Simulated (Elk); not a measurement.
# BeSe: which peaks come from the k-mesh?

BeSe (space group F4̄3m, No. 216), a = 5.070 Å. Two runs with PBE in Elk differ in the mesh of k-points alone. The plot shows ε₂, with Lorentzian lines of 0.30 eV full width.

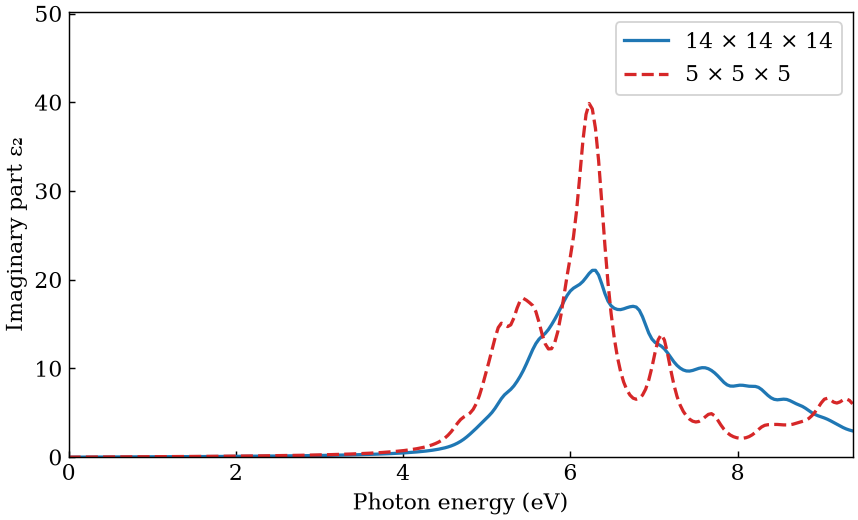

The two curves differ by up to 48 % of the tallest peak. The coarse mesh has peaks at 5.4 and 6.2 eV where the fine one gives less than two thirds of the height. With few points each transition shows as a line of its own, so such peaks belong largely to the sampling, not to the crystal. The dielectric constant ε∞ changes as well, from 7.14 to 6.49.

Unless a measurement is named, the values are calculated.

Wall times in the study that this comes from, which may hold more runs than are used here (Elk, PBE, LAPW, BeSe, 2 atoms), all on 4 threads of Arm Neoverse N1, shared host:

| run | k-mesh | wall time |
| --- | --- | --- |
| SCF | 5×5×5 | 7.2 s |
| independent-particle spectrum | 5×5×5 | 0.43 s |
| SCF | 14×14×14 | 28 s |
| independent-particle spectrum | 14×14×14 | 4.6 s |

Each time is that of one step. Some steps read the files of earlier runs, which need not all be listed here.
